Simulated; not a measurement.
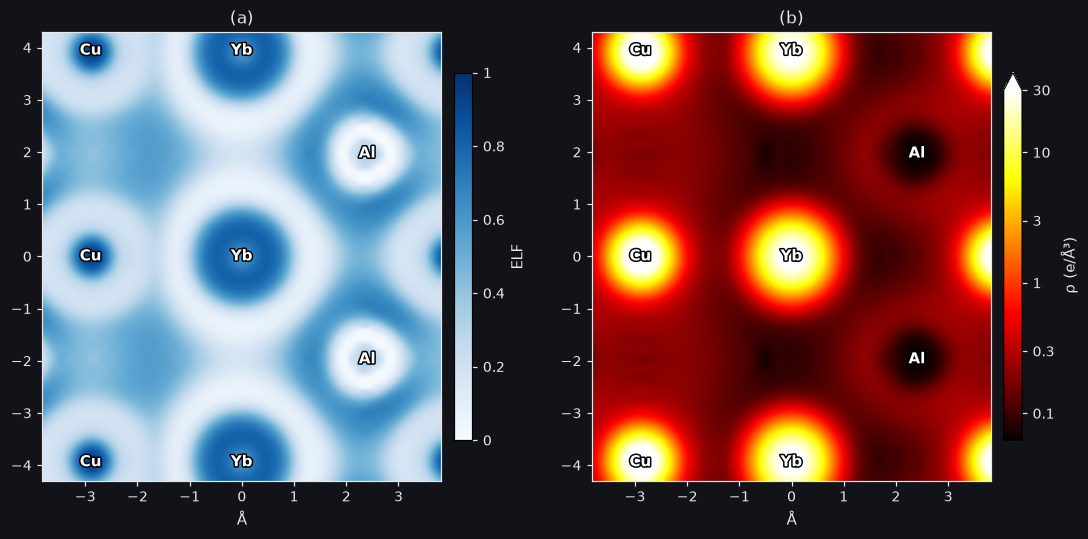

Figure. YbAlCu. (a) ELF; (b) valence pseudo-density on the (010) plane of the conventional cell.

Space group P-62m; a structure from a database of computed crystals, not necessarily the ambient phase; computed without spin polarisation; no Hubbard U on the f states and no spin–orbit coupling.

All numbers below come from an electronic-structure code, DFT PBEsol, plane waves, PAW.

Q: Describe what can be read from this map.

A: Atoms in the plane: Yb, Al and Cu. Yb–Cu (2.89 Å): the density is about 0.19 e/Å³ at the midpoint; the ELF is about 0.15 at the midpoint (no shared electron pair shows on this line). Yb–Al (3.11 Å): the density is about 0.14 e/Å³ at the midpoint; the ELF peaks at about 0.60 in the valence shell of Al, 1.0 Å from its nucleus, and drops to about 0.10 between the two atoms (no shared electron pair shows on this line). Between the atoms the lowest density in this plane is 0.07 e/Å³. The features right at Yb and Cu lie inside the PAW spheres, where the map follows smoothed inner orbitals and isn't to be read closely.

Q: Metal or insulator at this level of theory?

A: It is gapless in this calculation (a metal or semimetal).

Cost: a run of the calculation behind this (9 atoms in its input) took 5.8 min of wall time on one thread of Arm Neoverse V1. The host was shared, and the program was a development build.
